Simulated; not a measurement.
Single-point calculation of WHS₂ (part 1 of 2)

System: WHS₂ (slab, 4 atoms in the cell).
Method: DFT PBE+D3(BJ), scalar-relativistic, plane waves, PAW, PAW set soft_1, spin-polarised.

The structure derives from an entry of the Crystallography Open Database. Figures and captions count atoms from 1; the log counts them from 0 in places.

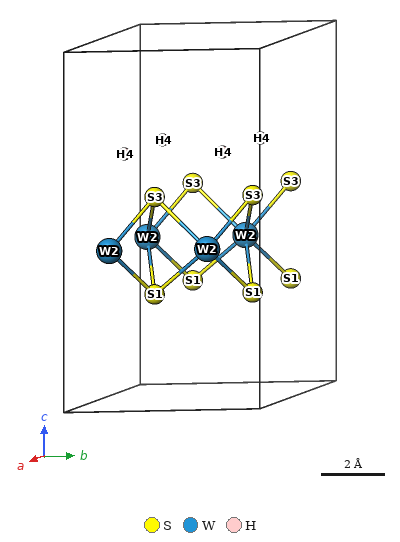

Figure 1. The structure (ball-and-stick view of the 2 × 2 repeat of the cell, with the vacuum cut short, seen slightly off an axis; atoms are numbered from 1 in the order of the input).

### Input file
```yaml
crystal:
  lattice:
    - [3.1595457183, 0.0, 0.0]
    - [-1.5797728592, 2.7362468565, 0.0]
    - [0.0, 0.0, 20.1521286713]
  atoms:
    - { symbol: S, position: [0.3333333333, 0.6666666667, 0.1984901975] }
    - { symbol: W, position: [0.6666666667, 0.3333333333, 0.2766985241] }
    - { symbol: S, position: [0.3333333333, 0.6666666667, 0.3549068581] }
    - { symbol: H, position: [0.5555555556, 0.4444444444, 0.4298369077], spin: 1.0 }
basis:
  ecutwfc: 420
kpoints:
  mp_grid: { grid: [9, 9, 1] }
hamiltonian:
  xc: pbe
  pseudopotentials: { kind: paw, paw: { folder: soft_1 } }
  dispersion: d3bj
scf:
  occupations: { method: gaussian, width: 0.05 }
output:
  forces: true
  eigenvalues: true
  populations: true
  write_density: true
  write_potential: true
  elf: true
  volumetric_format: npy
magnetization:
  spin_polarized: true
efield:
  axis: 3
  dipole_correction: true
  ramp_width: 0.04
```

Run on 1 thread of Arm Neoverse V2, 24 GiB of memory available, shared host.

Command:
```bash
dft run input.yaml --threads 1 --pin off --max-ram 3072MiB --backend cpu --events-out ev --progress --plain --runs-dir out
```

### The program's output
```
Engine: dft, aarch64-unknown-linux-gnu
Pseudopotentials: kind: paw
Pseudopotential: S, paw, valence charge 6, recommended cutoff 420 eV (normal), [file]
Pseudopotential: W, paw, valence charge 14, recommended cutoff 420 eV (normal), [file]
Pseudopotential: H, paw, valence charge 1, recommended cutoff 420 eV (normal), [file]
Functional definition: PBE
  parameter kappa = 0.804
  parameter beta = 0.06672455060314922
  exchange = pbe_x(kappa = kappa, mu = beta*pi^2/3)
  correlation = pbe_c(beta = beta)
Crystal: 4 atoms, lattice volume = 174.221 Å³
Basis set: ecut = 420 eV, 3367 PW (Γ), exchange–correlation on 48×48×270 points (8 copies of the dense FFT grid, shifted against one another)
Bands: 18, of which v1, the nominal top of the filled ones, is band 14 counted from 1 (13 counted from 0)
Symmetry: 2 space group operations
k-points: 25 of 81 (time reversal used)
Non-local potential: S, projectors of the file, l = 0: 2, l = 1: 2, l = 2: 1
Non-local potential: W, projectors of the file, l = 0: 3, l = 1: 2, l = 2: 2, l = 3: 1
Non-local potential: H, projectors of the file, l = 0: 2, l = 1: 1
PAW form: soft (Blöchl's): semilocal exchange-correlation on the pseudo side does not see the compensation charge
PAW one-centre angular grid: S, 110 points (default); XC on 64 Gauss nodes
PAW one-centre angular grid: W, 590 points (default); XC on 64 Gauss nodes
PAW one-centre angular grid: H, 110 points (default); XC on 64 Gauss nodes
Initial density: superposition of atomic densities (neutral atoms: chi_scale 0, normalization atom)
Starting moments: Σ|m| = 1 μB on 1 of 4 sites
Initial wavefunctions: pseudopotential atomic-orbital guess
Functional: x = pbe(κ = 0.804, μ = 0.2195149727645171), c = pbe(β = 0.06672455060314922)
SCF iter   1: F=—  HF=-12207.439297 eV  |F-HF|=—  |Δ(HF+E_count)|=         —  Δρ=1.36e-2 (↑1.27e-2 ↓1.36e-2)  dr2=1.30e0  dr2_m=1.65e-2  M=0.978 μB ∫|m|=0.990 μB  β_m=0.30  ethr=3.10e-3  p=0.000 e·Å  D=4.36e-8 V/Å  ΔV_dip=-0.00 eV  dr2_dipole=5.02e-3  V_vac-E_F(+/−)=5.26/5.26 eV  ⟨swp⟩=11.7  Hψ=7317  notcnv=0
efield: sawtooth ramp at fractional position 0.7942 (placed from the atoms, in the widest stretch of the axis that holds none; the zero of the levels goes with the place), width 0.0400; the density the first Hamiltonian is built on has a dipole p = 0.000 e·Å; the dipole correction subtracts the counter field D = 4.36e-8 V/Å, which shifts the + side's vacuum level by -0.00 eV against the − side's; the planar-averaged density in the ramp window peaks in size at 1.3e-7 e/Å³
preconditioner: auto → none  [insulator: Δε(μ)=0.542 eV  Ē_g=9.049 eV  σ=0.050 eV  W_gap=0.77  n_scr=12 (ndim 8)  ℏωp=12.3 eV  f_vac=0.618  D(μ)=0.48/eV (n_scr^D=4)  ε∞_Penn≈2.8]
SCF iter   2: F=—  HF=-12207.158414 eV  |F-HF|=—  |Δ(HF+E_count)|=   2.81e-1  Δρ=7.89e-3 (↑7.18e-3 ↓7.89e-3)  dr2=3.85e-1  dr2_m=1.08e-2  M=0.983 μB ∫|m|=0.995 μB  β_m=0.30  ethr=3.10e-3  p=0.030 e·Å  D=3.07e-2 V/Å  ΔV_dip=-0.62 eV  dr2_dipole=5.28e-2  V_vac-E_F(+/−)=4.60/5.22 eV  ⟨swp⟩=2.8  Hψ=1863  notcnv=0  defer=20  κ⁻¹=1.0e0(r=1)
SCF iter   3: F=—  HF=-12207.214972 eV  |F-HF|=—  |Δ(HF+E_count)|=   5.66e-2  Δρ=6.06e-3 (↑5.79e-3 ↓6.06e-3)  dr2=8.96e-1  dr2_m=8.94e-3  M=0.975 μB ∫|m|=0.994 μB  β_m=0.30  ethr=1.43e-3  p=-0.064 e·Å  D=-6.69e-2 V/Å  ΔV_dip=1.35 eV  dr2_dipole=2.42e-1  V_vac-E_F(+/−)=5.19/3.84 eV  ⟨swp⟩=3.6  Hψ=1690  notcnv=0  defer=19  κ⁻¹=2.2e-1(r=2)
SCF iter   4: F=—  HF=-12207.132887 eV  |F-HF|=—  |Δ(HF+E_count)|=   8.21e-2  Δρ=4.12e-3 (↑3.36e-3 ↓4.12e-3)  dr2=5.95e-2  dr2_m=4.70e-3  M=0.975 μB ∫|m|=0.991 μB  β_m=0.30  ethr=1.43e-3  p=-0.006 e·Å  D=-5.73e-3 V/Å  ΔV_dip=0.12 eV  dr2_dipole=2.71e-3  V_vac-E_F(+/−)=4.66/4.54 eV  ⟨swp⟩=3.0  Hψ=1609  notcnv=0  defer=20  κ⁻¹=1.2e-2(r=3)
SCF iter   5: F=—  HF=-12207.136009 eV  |F-HF|=—  |Δ(HF+E_count)|=   3.12e-3  Δρ=2.60e-3 (↑2.49e-3 ↓2.60e-3)  dr2=2.14e-2  dr2_m=3.24e-3  M=0.975 μB ∫|m|=0.994 μB  β_m=0.30  ethr=2.20e-4  p=-0.014 e·Å  D=-1.44e-2 V/Å  ΔV_dip=0.29 eV  dr2_dipole=7.86e-7  V_vac-E_F(+/−)=4.86/4.57 eV  ⟨swp⟩=2.4  Hψ=1465  notcnv=0  defer=21  κ⁻¹=4.5e-3(r=4)
SCF iter   6: F=—  HF=-12207.138657 eV  |F-HF|=—  |Δ(HF+E_count)|=   2.65e-3  Δρ=1.39e-3 (↑1.39e-3 ↓1.23e-3)  dr2=1.24e-3  dr2_m=2.23e-3  M=0.975 μB ∫|m|=0.994 μB  β_m=0.30  ethr=7.93e-5  p=-0.017 e·Å  D=-1.72e-2 V/Å  ΔV_dip=0.35 eV  dr2_dipole=5.03e-5  V_vac-E_F(+/−)=4.86/4.51 eV  ⟨swp⟩=2.5  Hψ=1291  notcnv=0  defer=20  κ⁻¹=2.0e-4(r=5)
SCF iter   7: F=—  HF=-12207.140981 eV  |F-HF|=—  |Δ(HF+E_count)|=   2.32e-3  Δρ=1.00e-3 (↑8.77e-4 ↓1.00e-3)  dr2=5.16e-4  dr2_m=1.36e-3  M=0.975 μB ∫|m|=0.995 μB  β_m=0.30  ethr=4.59e-6  p=-0.013 e·Å  D=-1.37e-2 V/Å  ΔV_dip=0.28 eV  dr2_dipole=4.71e-5  V_vac-E_F(+/−)=4.82/4.54 eV  ⟨swp⟩=2.2  Hψ=1388  notcnv=0  defer=20  κ⁻¹=1.2e-5(r=6)
SCF iter   8: F=—  HF=-12207.142353 eV  |F-HF|=—  |Δ(HF+E_count)|=   1.37e-3  Δρ=7.54e-4 (↑7.54e-4 ↓7.31e-4)  dr2=5.27e-5  dr2_m=8.55e-4  M=0.975 μB ∫|m|=0.996 μB  β_m=0.30  ethr=1.91e-6  p=-0.015 e·Å  D=-1.57e-2 V/Å  ΔV_dip=0.32 eV  dr2_dipole=2.18e-10  V_vac-E_F(+/−)=4.86/4.55 eV  ⟨swp⟩=2.0  Hψ=1295  notcnv=0  defer=20  κ⁻¹=4.8e-6(r=7)
SCF iter   9: F=—  HF=-12207.143206 eV  |F-HF|=—  |Δ(HF+E_count)|=   8.53e-4  Δρ=6.02e-4 (↑5.37e-4 ↓6.02e-4)  dr2=8.91e-5  dr2_m=5.14e-4  M=0.975 μB ∫|m|=0.996 μB  β_m=1.20  ethr=1.95e-7  p=-0.015 e·Å  D=-1.58e-2 V/Å  ΔV_dip=0.32 eV  dr2_dipole=8.46e-6  V_vac-E_F(+/−)=4.87/4.55 eV  ⟨swp⟩=3.3  Hψ=1952  notcnv=0  defer=20
Mixer restart at iter 9: flushing history
spin-set hold released at iteration 9 (site moments contracting): the magnetisation degrees of freedom join the quasi-Newton model from the next iteration; the mixer history was flushed
SCF iter  10: F=—  HF=-12207.144485 eV  |F-HF|=—  |Δ(HF+E_count)|=   1.28e-3  Δρ=1.69e-4 (↑1.25e-4 ↓1.69e-4)  dr2=1.53e-4  dr2_m=1.54e-5  M=0.975 μB ∫|m|=0.998 μB  β_m=1.20  ethr=1.95e-7  p=-0.016 e·Å  D=-1.71e-2 V/Å  ΔV_dip=0.34 eV  dr2_dipole=1.11e-6  V_vac-E_F(+/−)=4.92/4.57 eV  ⟨swp⟩=3.2  Hψ=2108  notcnv=0  defer=20  κ⁻¹=1.0e0(r=1)
density mixer auto → broyden: gapped, with few screened modes (density of states about μ 0.36 of a free-electron gas's, 12 screened modes)
SCF iter  11: F=—  HF=-12207.144530 eV  |F-HF|=—  |Δ(HF+E_count)|=   4.44e-5  Δρ=9.08e-5 (↑6.59e-5 ↓9.08e-5)  dr2=1.65e-4  dr2_m=1.33e-6  M=0.975 μB ∫|m|=0.998 μB  β_m=1.20  ethr=1.95e-7  p=-0.016 e·Å  D=-1.67e-2 V/Å  ΔV_dip=0.34 eV  dr2_dipole=5.34e-5  V_vac-E_F(+/−)=4.92/4.59 eV  ⟨swp⟩=2.1  Hψ=1412  notcnv=0  defer=21  κ⁻¹=3.8e-1(r=2)
SCF iter  12: F=—  HF=-12207.144532 eV  |F-HF|=—  |Δ(HF+E_count)|=   2.23e-6  Δρ=7.48e-5 (↑7.48e-5 ↓5.91e-5)  dr2=5.26e-5  dr2_m=5.98e-7  M=0.975 μB ∫|m|=0.998 μB  β_m=1.20  ethr=1.95e-7  p=-0.017 e·Å  D=-1.81e-2 V/Å  ΔV_dip=0.36 eV  dr2_dipole=9.71e-6  V_vac-E_F(+/−)=4.94/4.57 eV  ⟨swp⟩=2.1  Hψ=1157  notcnv=0  defer=21  κ⁻¹=4.1e-2(r=3)
SCF iter  13: F=—  HF=-12207.144550 eV  |F-HF|=—  |Δ(HF+E_count)|=   1.83e-5  Δρ=4.17e-5 (↑4.17e-5 ↓3.86e-5)  dr2=7.52e-6  dr2_m=1.34e-8  M=0.975 μB ∫|m|=0.998 μB  β_m=1.20  ethr=1.95e-7  p=-0.017 e·Å  D=-1.78e-2 V/Å  ΔV_dip=0.36 eV  dr2_dipole=1.99e-8  V_vac-E_F(+/−)=4.94/4.58 eV  ⟨swp⟩=1.9  Hψ=1038  notcnv=0  defer=21  κ⁻¹=9.1e-3(r=4)
SCF iter  14: F=—  HF=-12207.144560 eV  |F-HF|=—  |Δ(HF+E_count)|=   9.83e-6  Δρ=2.87e-5 (↑2.60e-5 ↓2.87e-5)  dr2=3.22e-6  dr2_m=9.30e-9  M=0.975 μB ∫|m|=0.998 μB  β_m=1.20  ethr=2.79e-8  p=-0.017 e·Å  D=-1.78e-2 V/Å  ΔV_dip=0.36 eV  dr2_dipole=2.19e-9  V_vac-E_F(+/−)=4.94/4.58 eV  ⟨swp⟩=2.3  Hψ=1213  notcnv=0  defer=21  κ⁻¹=1.6e-3(r=5)
SCF iter  15: F=—  HF=-12207.144571 eV  |F-HF|=—  |Δ(HF+E_count)|=   1.08e-5  Δρ=8.24e-6 (↑7.02e-6 ↓8.24e-6)  dr2=2.18e-7  dr2_m=1.86e-9  M=0.975 μB ∫|m|=0.998 μB  β_m=1.20  ethr=1.19e-8  p=-0.017 e·Å  D=-1.78e-2 V/Å  ΔV_dip=0.36 eV  dr2_dipole=3.49e-9  V_vac-E_F(+/−)=4.94/4.58 eV  ⟨swp⟩=2.0  Hψ=1270  notcnv=0  defer=21  κ⁻¹=1.2e-4(r=6)
SCF iter  16: F=-12207.144571 eV  HF=-12207.144571 eV  |F-HF|=4.13e-8  |Δ(HF+E_count)|=   6.93e-7  Δρ=2.79e-6 (↑2.79e-6 ↓2.62e-6)  dr2=2.89e-8  dr2_m=4.25e-10  M=0.975 μB ∫|m|=0.998 μB  ethr=3.70e-10  p=-0.017 e·Å  D=-1.78e-2 V/Å  ΔV_dip=0.36 eV  dr2_dipole=2.17e-9  V_vac-E_F(+/−)=4.94/4.58 eV  ⟨swp⟩=15.2  Hψ=7773  notcnv=0
SCF 1 converged in 16 iterations: F = -12207.144571 eV  dr2 = 2.89e-8
  greatest PAW one-centre occupation: 0.999 electrons in one spin orbital (limit 2), on the W atom at site 1 (counted from 0), in its partial waves of l = 0
```

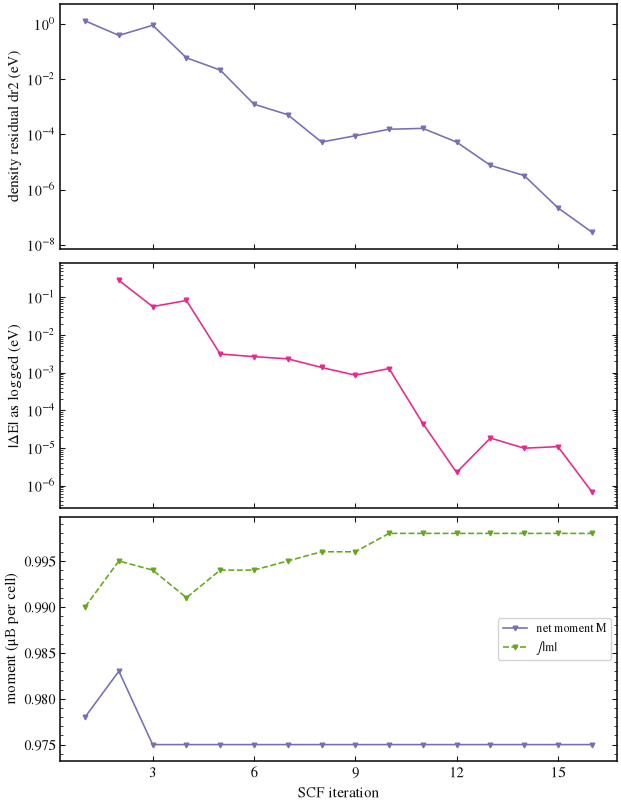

Figure 2. Convergence of the self-consistent field: density residual dr2, size of the energy change and magnetic moment against the SCF iteration. The residual comes down, with one marked jump up, by a factor of about 2.5, at step 3. The net moment stays at 1.0 μB per cell.

Timing: the PBE+D3(BJ) single point behind this (4 atoms in its input) took 26 s (wall time) on one thread of Arm Neoverse V2. The machine was shared, and the program was a development build.
